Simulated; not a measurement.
This input was run:

```
crystal:
  lattice:
    - [0.0, 4.269473595, 4.269473595]
    - [4.269473595, 0.0, 4.269473595]
    - [4.269473595, 4.269473595, 0.0]
  atoms:
    - { symbol: Sb, position: [0.625, 0.125, 0.625] }
    - { symbol: Sb, position: [0.625, 0.625, 0.125] }
    - { symbol: Sb, position: [0.125, 0.625, 0.625] }
    - { symbol: Sb, position: [0.625, 0.625, 0.625] }
    - { symbol: Pd, position: [0.25, 0.25, 0.25] }
    - { symbol: Pd, position: [0.0, 0.0, 0.0] }
basis:
  ecutwfc: 420
kpoints:
  mp_grid: { grid: [8, 8, 8] }
  band_path:
    path:
      - [[0.0, 0.0, 0.0], [0.5, 0.0, 0.5], [0.625, 0.25, 0.625]]
      - [[0.375, 0.375, 0.75], [0.0, 0.0, 0.0], [0.5, 0.5, 0.5], [0.5, 0.25, 0.75], [0.5, 0.0, 0.5]]
    npoints: 14
hamiltonian:
  xc: pbe
scf:
  occupations: { method: gaussian, width: 0.1 }
  n_extra_bands: 15
output:
  forces: true
  stress: true
  eigenvalues: true
  populations: true
  dos: { projected: true, de: 0.02, nscf_kmesh: { grid: [10, 10, 10] } }
  bader: true
  write_density: true
  write_potential: true
  elf: true
  volumetric_format: npy
```

Launched with:
```bash
dft run input.yaml --threads 1 --pin off --max-ram 2048MiB --backend cpu --events-out ev --progress --plain --runs-dir out
```

What does the calculation give for the electronic structure? The path is Γ–X–U|K–Γ–L–W–X.

A metal: 3 bands cross the Fermi level along this path. The last band that the electron count would fill rises to 0.32 eV above the Fermi level between Γ and X, leaving holes there, and the next band dips to 0.33 eV below it between Γ and L, holding electrons: an overlap of 0.65 eV. Bands cross the Fermi level on every line of the path. At Γ the nearest levels lie 0.07 eV below and 2.28 eV above the Fermi level.

The structure is an invented one, so it need not be a known or stable phase.

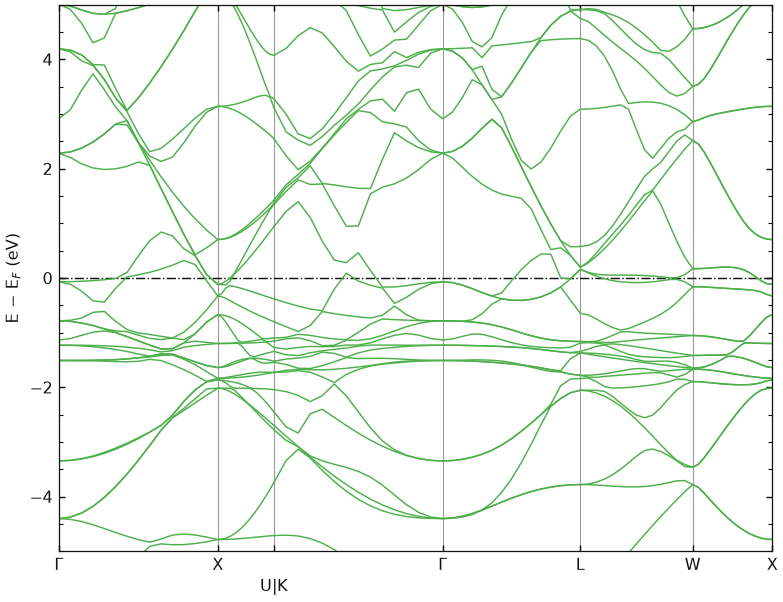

Band structure. Energies are counted from the Fermi level.

Time and hardware: the PBE single point behind this (6 atoms in its input) took 59 s (wall time) on one thread of Intel Xeon Platinum 8488C (Sapphire Rapids), with a peak memory of 0.76 GiB. The host was shared, and the program was a development build.
